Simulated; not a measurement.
## Geometry relaxation of ZnSb

- system: ZnSb (F-43m, 2 atoms in the cell)
- method: DFT, PBE, plane waves, PAW, no spin polarisation

The structure was made by swapping elements on the sites of another compound; it need not be a known phase. Figures and captions count atoms from 1; the log counts them from 0 in places.

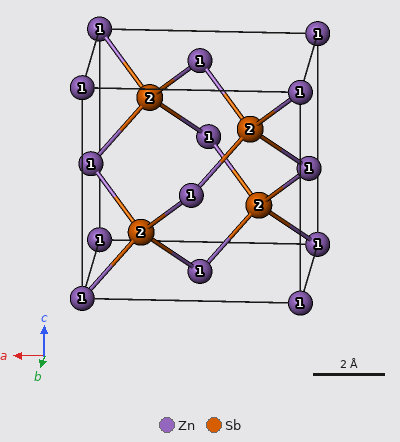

Fig. 1: The starting structure (ball-and-stick view of the cell 4 times as large as that of the calculation, set on its symmetry axes, seen at an oblique angle; atoms are numbered from 1 in the order of the input).

## Input file
```yaml
crystal:
  lattice:
    - [0.0, 3.1077436235, 3.1077436235]
    - [3.1077436235, 0.0, 3.1077436235]
    - [3.1077436235, 3.1077436235, 0.0]
  atoms:
    - { symbol: Zn, position: [0.0, 0.0, 0.0] }
    - { symbol: Sb, position: [0.75, 0.75, 0.75] }
basis:
  ecutwfc: 420
  xc_grid: 1
kpoints:
  mp_grid: { grid: [12, 12, 12] }
hamiltonian:
  xc: pbe
scf:
  occupations: { method: gaussian, width: 0.1 }
output:
  forces: true
  eigenvalues: true
  stress: true
relax:
  adjacent_minimum: "off"
  f_tol: 0.01
  max_steps: 60
  cell: { stress_tol: 0.1 }
```

Launch command:
```bash
dft run input.yaml --threads 1 --pin off --max-ram 2560MiB --backend cpu --events-out ev --progress --plain --runs-dir out
```

## What the program printed
```
Engine: dft, aarch64-unknown-linux-gnu
Pseudopotentials: kind: paw
Pseudopotential: Zn, paw, valence charge 12, recommended cutoff 420 eV (normal), Zn.paw
Pseudopotential: Sb, paw, valence charge 15, recommended cutoff 420 eV (normal), Sb.paw
Functional definition: PBE
  parameter kappa = 0.804
  parameter beta = 0.06672455060314922
  exchange = pbe_x(kappa = kappa, mu = beta*pi^2/3)
  correlation = pbe_c(beta = beta)
Crystal: 2 atoms, lattice volume = 60.030 Å³
Basis set: ecut = 420 eV, 1211 PW (Γ)
Bands: 18, of which v1, the nominal top of the filled ones, is band 14 counted from 1 (13 counted from 0)
Symmetry: 24 space group operations
Space group: F-43m (ITA 216), of the structure as read, at distance tolerance 3.9e-5 Å
k-points: 72 of 1728 (time reversal used)
Non-local potential: Zn, projectors of the file, l = 0: 2, l = 1: 2, l = 2: 3, l = 3: 1
Non-local potential: Sb, projectors of the file, l = 0: 2, l = 1: 2, l = 2: 2, l = 3: 2
PAW form: soft (Blöchl's): semilocal exchange-correlation on the pseudo side does not see the compensation charge
PAW one-centre angular grid: Zn, 590 points (default); XC on 64 Gauss nodes
PAW one-centre angular grid: Sb, 590 points (default); XC on 64 Gauss nodes
Initial density: superposition of atomic densities (neutral atoms: chi_scale 0, normalization atom), corrected by the library's trained network
Initial wavefunctions: pseudopotential atomic-orbital guess
Functional: x = pbe(κ = 0.804, μ = 0.2195149727645171), c = pbe(β = 0.06672455060314922)
SCF iter   1: F=—  HF=-9803.256541 eV  |F-HF|=—  |Δ(HF+E_count)|=         —  Δρ=1.42e-3  dr2=1.96e-3  ethr=1.77e-3  ⟨swp⟩=5.7  Hψ=6752  notcnv=0
preconditioner: auto → LDOS  [metal: Δε(μ)=0.014 eV  Ē_g=10.587 eV  σ=0.100 eV  W_gap=0.08  n_scr=14 (ndim 8)  ℏωp=19.8 eV  f_vac=0.086  D(μ)=1.66/eV (n_scr^D=14)  β→1.0]
SCF iter   2: F=—  HF=-9803.256282 eV  |F-HF|=—  |Δ(HF+E_count)|=   2.59e-4  Δρ=8.22e-4  dr2=5.53e-4  ethr=7.25e-6  ⟨swp⟩=2.0  Hψ=2848  notcnv=0
SCF iter   3: F=—  HF=-9803.256245 eV  |F-HF|=—  |Δ(HF+E_count)|=   3.70e-5  Δρ=8.20e-4  dr2=2.27e-4  ethr=2.05e-6  ⟨swp⟩=2.0  Hψ=2238  notcnv=0
SCF iter   4: F=—  HF=-9803.256150 eV  |F-HF|=—  |Δ(HF+E_count)|=   9.50e-5  Δρ=3.36e-4  dr2=3.70e-5  ethr=8.39e-7  ⟨swp⟩=2.0  Hψ=2232  notcnv=0
SCF iter   5: F=—  HF=-9803.256132 eV  |F-HF|=—  |Δ(HF+E_count)|=   1.82e-5  Δρ=7.67e-5  dr2=1.76e-6  ethr=1.37e-7  ⟨swp⟩=2.1  Hψ=1766  notcnv=0
SCF iter   6: F=—  HF=-9803.256135 eV  |F-HF|=—  |Δ(HF+E_count)|=   3.63e-6  Δρ=2.08e-5  dr2=2.93e-7  ethr=6.52e-9  ⟨swp⟩=2.0  Hψ=2238  notcnv=0
SCF iter   7: F=-9803.256136 eV  HF=-9803.256136 eV  |F-HF|=4.23e-9  |Δ(HF+E_count)|=   1.53e-7  Δρ=3.26e-6  dr2=8.51e-9  ethr=3.70e-10  ⟨swp⟩=6.4  Hψ=5769  notcnv=0
SCF 1 converged in 7 iterations: F = -9803.256136 eV  dr2 = 8.51e-9
  greatest PAW one-centre occupation: 0.995 electrons in one spin orbital (limit 2), on the Sb atom at site 1 (counted from 0), in its partial waves of l = 2
relax step   1: F+E_penalty+E_count = -9803.25613553 eV  Δ(F+E_penalty+E_count) = +0.000e0 eV  max|allowed force component| = 2.128e-16 eV/Å  Δτ_max = 0.0000 Å  P = -1.787 GPa  Ω = 60.030 Å³  (7 SCF iters, dr2 threshold 1.00e-7 eV, accepted)
Crystal: 2 atoms, lattice volume = 56.868 Å³
Basis set: ecut = 420 eV, 1139 PW (Γ)
Initial density: handed on by an earlier stage of this run
Initial wavefunctions: those handed on with the density
iter 1 solved again at ethr=6.44e-6 eV; its pass at ethr=3.10e-3 eV (dr2=1.74e-3 eV) is discarded
SCF iter   1: F=—  HF=-9803.272888 eV  |F-HF|=—  |Δ(HF+E_count)|=         —  Δρ=2.41e-3  dr2=1.84e-3  ethr=6.44e-6  ⟨swp⟩=2.5  Hψ=8707  notcnv=0
preconditioner: auto → LDOS  [metal: Δε(μ)=0.004 eV  Ē_g=10.808 eV  σ=0.100 eV  W_gap=0.02  n_scr=14 (ndim 8)  ℏωp=20.3 eV  f_vac=0.047  D(μ)=1.60/eV (n_scr^D=14)  β→1.0]
SCF iter   2: F=—  HF=-9803.273859 eV  |F-HF|=—  |Δ(HF+E_count)|=   9.71e-4  Δρ=2.85e-3  dr2=2.55e-3  ethr=6.44e-6  ⟨swp⟩=2.0  Hψ=1898  notcnv=0
SCF iter   3: F=—  HF=-9803.272584 eV  |F-HF|=—  |Δ(HF+E_count)|=   1.28e-3  Δρ=2.73e-4  dr2=4.21e-5  ethr=6.44e-6  ⟨swp⟩=2.0  Hψ=1767  notcnv=0
SCF iter   4: F=—  HF=-9803.272593 eV  |F-HF|=—  |Δ(HF+E_count)|=   9.66e-6  Δρ=8.03e-5  dr2=4.48e-6  ethr=1.56e-7  ⟨swp⟩=2.0  Hψ=2307  notcnv=0
SCF iter   5: F=—  HF=-9803.272595 eV  |F-HF|=—  |Δ(HF+E_count)|=   1.60e-6  Δρ=2.39e-5  dr2=3.56e-7  ethr=1.66e-8  ⟨swp⟩=2.1  Hψ=1915  notcnv=0
SCF iter   6: F=-9803.272595 eV  HF=-9803.272595 eV  |F-HF|=1.24e-8  |Δ(HF+E_count)|=   1.08e-7  Δρ=5.42e-6  dr2=1.06e-8  ethr=7.41e-10  ⟨swp⟩=6.4  Hψ=6628  notcnv=0
SCF 2 converged in 6 iterations: F = -9803.272595 eV  dr2 = 1.06e-8
relax step   2: F+E_penalty+E_count = -9803.27259500 eV  Δ(F+E_penalty+E_count) = -1.646e-2 eV  max|allowed force component| = 4.626e-17 eV/Å  Δτ_max = 0.0000 Å  P = +0.319 GPa  Ω = 56.868 Å³  energy of the carried Pulay correction = +8.687e-4 eV  (6 SCF iters, dr2 threshold 2.00e-7 eV, accepted)
Crystal: 2 atoms, lattice volume = 57.325 Å³
iter 1 solved again at ethr=3.79e-7 eV; its pass at ethr=3.10e-3 eV (dr2=1.02e-4 eV) is discarded
SCF iter   1: F=—  HF=-9803.272884 eV  |F-HF|=—  |Δ(HF+E_count)|=         —  Δρ=3.75e-4  dr2=4.54e-5  ethr=3.79e-7  ⟨swp⟩=3.2  Hψ=7952  notcnv=0
preconditioner: auto → LDOS  [metal: Δε(μ)=0.014 eV  Ē_g=10.804 eV  σ=0.100 eV  W_gap=0.08  n_scr=14 (ndim 8)  ℏωp=20.2 eV  f_vac=0.057  D(μ)=1.61/eV (n_scr^D=14)  β→1.0]
SCF iter   2: F=—  HF=-9803.272907 eV  |F-HF|=—  |Δ(HF+E_count)|=   2.34e-5  Δρ=4.46e-4  dr2=6.35e-5  ethr=1.68e-7  ⟨swp⟩=2.0  Hψ=1903  notcnv=0
SCF iter   3: F=—  HF=-9803.272876 eV  |F-HF|=—  |Δ(HF+E_count)|=   3.10e-5  Δρ=4.06e-5  dr2=9.89e-7  ethr=1.68e-7  ⟨swp⟩=2.0  Hψ=1745  notcnv=0
SCF iter   4: F=-9803.272877 eV  HF=-9803.272877 eV  |F-HF|=3.23e-9  |Δ(HF+E_count)|=   2.78e-7  Δρ=1.37e-5  dr2=1.22e-7  ethr=7.41e-10  ⟨swp⟩=6.7  Hψ=6722  notcnv=0
SCF 3 converged in 4 iterations: F = -9803.272877 eV  dr2 = 1.22e-7
relax step   3: F+E_penalty+E_count = -9803.27287652 eV  Δ(F+E_penalty+E_count) = -2.815e-4 eV  max|allowed force component| = 3.469e-17 eV/Å  Δτ_max = 0.0000 Å  P = -0.029 GPa  Ω = 57.325 Å³  energy of the carried Pulay correction = +7.402e-4 eV  (4 SCF iters, dr2 threshold 2.00e-7 eV, accepted)
Initial wavefunctions: pseudopotential atomic-orbital guess (no wavefunctions were taken with the density)
iter 1 solved again at ethr=2.29e-7 eV; its pass at ethr=3.10e-3 eV (dr2=6.19e-5 eV) is discarded
SCF iter   1: F=—  HF=-9803.272108 eV  |F-HF|=—  |Δ(HF+E_count)|=         —  Δρ=6.04e-5  dr2=6.83e-7  ethr=2.29e-7  ⟨swp⟩=2.9  Hψ=9881  notcnv=0
preconditioner: auto → LDOS  [metal: Δε(μ)=0.014 eV  Ē_g=10.800 eV  σ=0.100 eV  W_gap=0.08  n_scr=14 (ndim 8)  ℏωp=20.2 eV  f_vac=0.055  D(μ)=1.61/eV (n_scr^D=14)  β→1.0]
SCF iter   2: F=—  HF=-9803.272110 eV  |F-HF|=—  |Δ(HF+E_count)|=   1.82e-6  Δρ=1.05e-4  dr2=3.76e-6  ethr=2.53e-9  ⟨swp⟩=3.0  Hψ=2722  notcnv=0
SCF iter   3: F=—  HF=-9803.272109 eV  |F-HF|=—  |Δ(HF+E_count)|=   9.86e-7  Δρ=8.63e-5  dr2=2.23e-6  ethr=2.53e-9  ⟨swp⟩=3.0  Hψ=2192  notcnv=0
SCF iter   4: F=—  HF=-9803.272108 eV  |F-HF|=—  |Δ(HF+E_count)|=   9.51e-7  Δρ=3.34e-5  dr2=3.31e-7  ethr=2.53e-9  ⟨swp⟩=2.0  Hψ=1725  notcnv=0
SCF iter   5: F=—  HF=-9803.272107 eV  |F-HF|=—  |Δ(HF+E_count)|=   1.52e-7  Δρ=7.68e-6  dr2=1.72e-8  ethr=1.23e-9  ⟨swp⟩=2.0  Hψ=1656  notcnv=0
SCF iter   6: F=—  HF=-9803.272107 eV  |F-HF|=—  |Δ(HF+E_count)|=   8.35e-9  Δρ=8.69e-7  dr2=2.12e-10  ethr=6.36e-11  ⟨swp⟩=2.0  Hψ=1695  notcnv=0
SCF iter   7: F=-9803.272107 eV  HF=-9803.272107 eV  |F-HF|=0.00e0  |Δ(HF+E_count)|=  8.37e-11  Δρ=6.34e-8  dr2=2.09e-12  ethr=1.00e-12  ⟨swp⟩=5.1  Hψ=4847  notcnv=0
SCF 4 converged in 7 iterations: F = -9803.272107 eV  dr2 = 2.09e-12
relax step   4: F+E_penalty+E_count = -9803.27210748 eV  Δ(F+E_penalty+E_count) = +7.690e-4 eV  max|allowed force component| = 3.238e-17 eV/Å  Δτ_max = 0.0000 Å  P = -0.026 GPa  Ω = 57.325 Å³  stress off target by 2.61e-2 GPa  SCF on the basis re-selected at this cell (its energy is not comparable with the rows above)  (7 SCF iters)
```

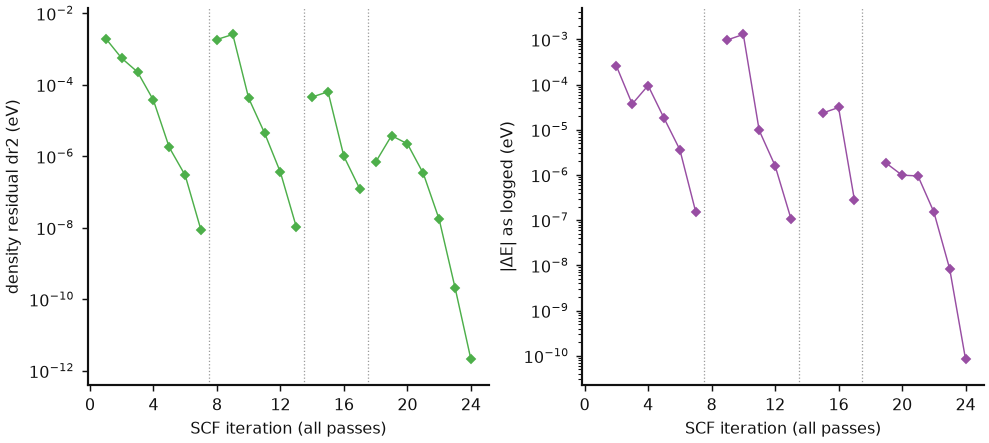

Fig. 2: Convergence of the self-consistent field: density residual dr2 and size of the energy change against the SCF iteration. The dotted lines part the SCF passes of the relaxation: geometry steps, rejected trials and re-solves on a re-selected basis. The passes take 7, 6, 4 and 7 iterations.

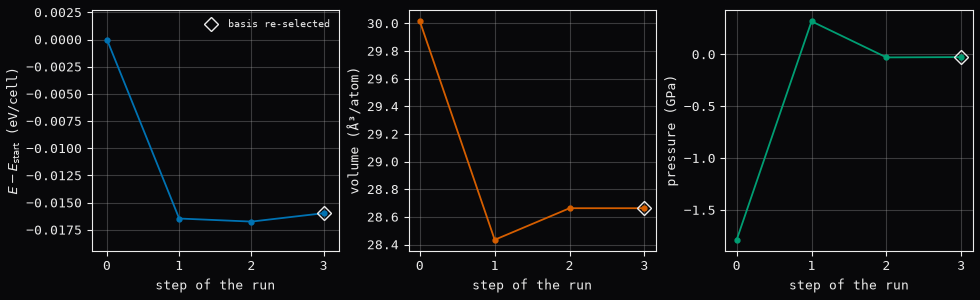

Fig. 3: Progress of the relaxation, step by step (the first geometry is step 0 here and step 1 in the log).

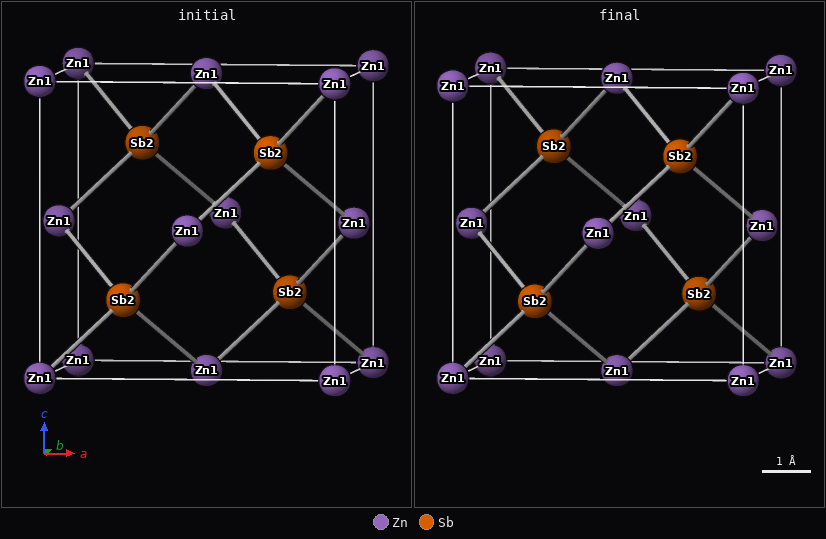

Fig. 4: Before (left) and after (right) the relaxation, at one scale (ball-and-stick view of the cell 4 times as large as that of the calculation, set on its symmetry axes, seen at an oblique angle). The atoms keep their places relative to the cell (all moves are under 0.005 Å). The drawn cell changes as follows: a = b = c 6.215 → 6.121 Å (−1.5 %); the volume changes by −4.5 %. Among the contacts that change: Zn1–Sb2 2.691 → 2.650 Å. The space group stays F-43m (No. 216). Over 2 geometry steps the energy falls by 16.7 meV per cell of the calculation. All forces vanish by symmetry, so only the cell relaxes. Pressure: −1.79 GPa at the start and −0.03 GPa at the end. A last SCF at the same geometry on a re-selected plane-wave basis shifts the energy by +0.8 meV per cell of the calculation. (Atoms are counted from 1 in the order of the input.)

```
basis re-selected at this cell: Δ(F+E_penalty+E_count) = +7.690e-4 eV, ΔP = +0.003 GPa vs the last step (what re-selecting the basis moved, of the pressure what is left beyond the Pulay correction that the steps carried, after the strain that the cell walked since its last selection, with what the two solves' SCF thresholds leave and, on support functions, any second-order correction that the steps lacked; it is no measure of the basis error at this ecutwfc). This SCF's stress stands 2.61e-2 GPa from its target on what of the cell is left free (relax.cell.stress_tol is 1.00e-1 GPa) and its largest allowed force component is 3.24e-17 eV/Å (relax.f_tol is 1.00e-2 eV/Å): within both
SCF converged after 7 iterations
Free energy (F): -9803.272107 eV
Harris-Foulkes:  -9803.272107 eV  (|F-HF|=0.00e0)
Internal energy: -9803.264067 eV  (E = F + TS)
E sigma→0 (E₀):  -9803.268087 eV
Entropy (-TS):   -0.008040 eV (-4.020 meV/atom)
Fermi energy:    6.417868 eV
--- Per-component energies (eV) ---
  E_band       = -204.147326
  E_kinetic    = 336.981318
  E_local      = -3736.312485  (includes V_loc(G=0)·N_el)
  E_nonlocal   = 973.291608
  E_hartree    = 1628.369460
  E_xc         = -275.076081
  E_vxc        = -147.388867  (∫ρ·V_xc dr)
  E_paw        = -6400.835385  (= ΣΔE_a)
  E_vpaw       = -887.457466  (= ΣTr[D̂ρ^β])
  E_aug_tail   = -0.000337  (compensation charges beyond the density's cutoff)
  E_ewald      = -2329.682166
  E_smearing   = -0.008040  (= −TS)
  E_closure    = -0.000000  (closes the sum)
  Σ components = -9803.272107   (vs F -9803.272107, Δ=0.00e0)
--- Forces (eV/Å), atoms counted from 1 ---
  atom   1  Zn    -0.00000000    -0.00000000     0.00000000
  atom   2  Sb     0.00000000     0.00000000    -0.00000000
  max |Σ_I F_I| component: 4.63e-17 eV/Å
--- Stress (GPa, compression-positive) ---
       -0.026058       0.000000      -0.000000
        0.000000      -0.026058       0.000000
       -0.000000       0.000000      -0.026058
  P = ⅓ Tr σ = -0.0261 GPa (-0.261 kbar)
--- Band table (eV; the first three rows and the last of 72) ---
  k-point 0: bands = ["-21.8493", "-21.8493", "-21.8493", "-21.8310", "-21.8310", "-3.7407", "-0.4078", "-0.4078", "-0.4078", "-0.2222", "-0.2222", "7.8302", "7.8302", "7.8302", "8.9396", "11.1847", "11.1847", "11.1847"]
  k-point 1: bands = ["-21.8493", "-21.8491", "-21.8491", "-21.8309", "-21.8309", "-3.6821", "-0.4040", "-0.4040", "-0.4031", "-0.2228", "-0.2228", "6.9178", "7.7219", "7.7219", "9.4694", "11.3349", "11.3374", "11.3374"]
  k-point 2: bands = ["-21.8491", "-21.8486", "-21.8486", "-21.8308", "-21.8308", "-3.5131", "-0.3940", "-0.3940", "-0.3841", "-0.2240", "-0.2240", "5.5756", "7.4668", "7.4668", "9.5755", "11.6734", "11.6734", "12.1355"]
  k-point 71: bands = ["-21.8485", "-21.8473", "-21.8439", "-21.8315", "-21.8293", "-2.2403", "-0.3327", "-0.3134", "-0.2446", "-0.2331", "0.2893", "2.1686", "4.4543", "4.6896", "11.9389", "12.0112", "12.7630", "12.8914"]
--- Relaxed structure (3 steps of the walk, 3 accepted, 1 SCFs on fresh bases) ---
  F+E_penalty+E_count = -9803.27210748 eV   max|allowed force component| = 3.238e-17 eV/Å   (the final SCF, on the basis selected at the relaxed cell)
  cell:  # Å, volume = 57.3254 Å³
    - [-2.4203017156254055e-33, 3.060359205222379, 3.060359205222379]
    - [3.060359205222379, 5.757770397172017e-33, 3.060359205222379]
    - [3.060359205222379, 3.060359205222379, 4.452081313742521e-33]
  atoms:
    - { symbol: Zn, position: [-1.6138533840381397e-34, -2.4530571437379773e-35, -3.679585715606959e-34] }
    - { symbol: Sb, position: [0.75, 0.75, 0.75] }
```

## Trajectory as extended XYZ (Å, eV, eV/Å), 4 frames, from step=1 to step=4
```
2
Lattice="0.0000 3.1077 3.1077 3.1077 0.0000 3.1077 3.1077 3.1077 0.0000" Properties=species:S:1:pos:R:3:forces:R:3 step=1 energy=-9803.25614 pressure_GPa=-1.79
Zn    0.0000    0.0000    0.0000    0.0000   0.0000   0.0000
Sb    4.6616    4.6616    4.6616    0.0000   0.0000   0.0000
2
Lattice="0.0000 3.0522 3.0522 3.0522 0.0000 3.0522 3.0522 3.0522 0.0000" Properties=species:S:1:pos:R:3:forces:R:3 step=2 energy=-9803.27260 pressure_GPa=0.32
Zn    0.0000    0.0000    0.0000    0.0000   0.0000   0.0000
Sb    4.5783    4.5783    4.5783    0.0000   0.0000   0.0000
2
Lattice="0.0000 3.0604 3.0604 3.0604 0.0000 3.0604 3.0604 3.0604 0.0000" Properties=species:S:1:pos:R:3:forces:R:3 step=3 energy=-9803.27288 pressure_GPa=-0.03
Zn    0.0000    0.0000    0.0000    0.0000   0.0000   0.0000
Sb    4.5905    4.5905    4.5905    0.0000   0.0000   0.0000
2
Lattice="0.0000 3.0604 3.0604 3.0604 0.0000 3.0604 3.0604 3.0604 0.0000" Properties=species:S:1:pos:R:3:forces:R:3 step=4 energy=-9803.27211 pressure_GPa=-0.03
Zn    0.0000    0.0000    0.0000    0.0000   0.0000   0.0000
Sb    4.5905    4.5905    4.5905    0.0000   0.0000   0.0000
```

## Summary

```tsv
quantity	value
outcome	converged
space group (tolerance 0.01 Å)	F-43m (216)
electrons treated	27
free energy	−9803.2721 eV
Fermi energy	6.418 eV
gap on the k-point mesh	none (metallic)
pressure	−0.03 GPa
final volume	57.33 Å³
largest force (length of the vector) at the end	under 0.001 eV/Å
final cell	a = 4.328 Å, b = 4.328 Å, c = 4.328 Å, α = 60.00°, β = 60.00°, γ = 60.00°
hardware	1 thread of Arm Neoverse V2, 112 GiB of memory available, shared host
wall time	31 s
peak memory	0.39 GiB
```

Settings chosen away from the usual ones: basis.xc_grid set to 1.
